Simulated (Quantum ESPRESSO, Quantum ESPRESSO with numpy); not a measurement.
# SiO2: Seebeck coefficient, 900 K against p-type doping, fitted and tested on a withheld row

System: SiO2, 4 Si and 8 O in the cell, space group P4_32_12. Cell as run: a = 5.028, b = 5.028, c = 7.002 Å, angles 90.0, 90.0, 90.0°, 12 atoms. From the study “Band extrema and thermoelectric coefficients of SiO2”.

Method: DFT PBEsol, scalar-relativistic, plane waves, GBRV ultrasoft pseudopotentials (Quantum ESPRESSO 7.5). Settings shared by all rows: cutoff 45 Ry. At 300 K and 1e18 cm⁻³ the holes give a Lorenz number of 2.59e-8 V²/K², against 1.86e-8 for one parabolic band: non-parabolic or further bands raise it, and so does an edge that the interpolation resolves poorly, so the value is rough. Semilocal functionals usually give gaps that are too small, and light masses that are too light along with them.

Mean of the diagonal.

Results; the value marked ? is withheld:

| p-type doping (cm⁻³) | Seebeck coefficient, 900 K (μV/K) |
| --- | --- |
| 1.000e17 | 1026.4 |
| 1.000e18 | 827.9 |
| 3.000e18 | 733.3 |
| 1.000e19 | 629.6 |
| 3.000e19 | 535.2 |
| 1.000e20 | 432.3 |
| 3.000e20 | ? |
| 1.000e21 | 241.7 |

**Question.** What Seebeck coefficient, 900 K should the row at p-type doping = 3.000e20 cm⁻³ hold? Fit a suitable law to the other rows.

**Law.** For a non-degenerate semiconductor the Seebeck coefficient moves by (k/e) ln 10 = 198 μV/K for each decade of carriers, a straight line in log10 n. Only rows with |S| over 200 μV/K (a picked bound, near the onset of degeneracy) and past any maximum of |S| are used. In symbols, S = c0 + c1 log10 n, with Seebeck coefficient, 900 K in μV/K.

**Fit.** Least squares on 7 rows: the means are 18.9934 for log10 n and 632.343 for the value; the sums about the means are Sxx = 10.5008 and Sxy = -2064.14. So c1 = Sxy/Sxx = -196.57 and c0 = 632.343 − c1 × 18.9934 = 4365.89.

| p-type doping (cm⁻³) | log10 n | computed | fit | computed − fit |
| --- | --- | --- | --- | --- |
| 1.000e17 | 17 | 1026.4 | 1024.20 | 2.20 |
| 1.000e18 | 18 | 827.9 | 827.63 | 0.27 |
| 3.000e18 | 18.477 | 733.3 | 733.87 | -0.57 |
| 1.000e19 | 19 | 629.6 | 631.06 | -1.46 |
| 3.000e19 | 19.477 | 535.2 | 537.30 | -2.10 |
| 1.000e20 | 20 | 432.3 | 434.49 | -2.19 |
| 1.000e21 | 21 | 241.7 | 237.92 | 3.78 |

The slope is -197 μV/K a decade, 99 % of the non-degenerate 198.

**Prediction.** At p-type doping = 3.000e20 cm⁻³, log10 n = 20.477, so the law predicts 340.73 μV/K. The computed value is 339.8 μV/K, 0.93 below the prediction (0.3 % of it). The row lies between fitted rows, so this is an interpolation. The miss is smaller than the rms residual of the fit, 2.10.

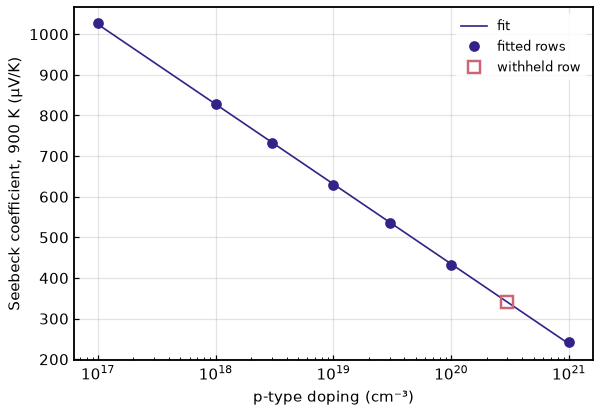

The rows, the fitted law and the withheld row.

Measured cost of this study's runs, whether or not they are used above (Quantum ESPRESSO's pw.x, PBEsol, SiO2, 12 atoms, cutoff 45 Ry), all on 4 MPI ranks of Arm Neoverse V1, shared host:

| run | k-mesh | dense mesh | runs | wall time |
| --- | --- | --- | --- | --- |
| SCF | 4×4×4 | – | 2 | 26 to 51 s each |
| cell relaxation | 4×4×4 | – | 1 | 8.6 min |
| states at fixed density | 10×10×6 | 10×10×6 | 1 | 2.3 min |
| bands at fixed density | – | – | 2 | 2.1 to 2.6 min each |

Each time is that of one step. Some steps read the files of earlier runs, which need not all be listed here.

[Hosts, paths, dates, database ids (printed as entryN), source tags and the programs' standing remarks are cut or masked in the printed files.]
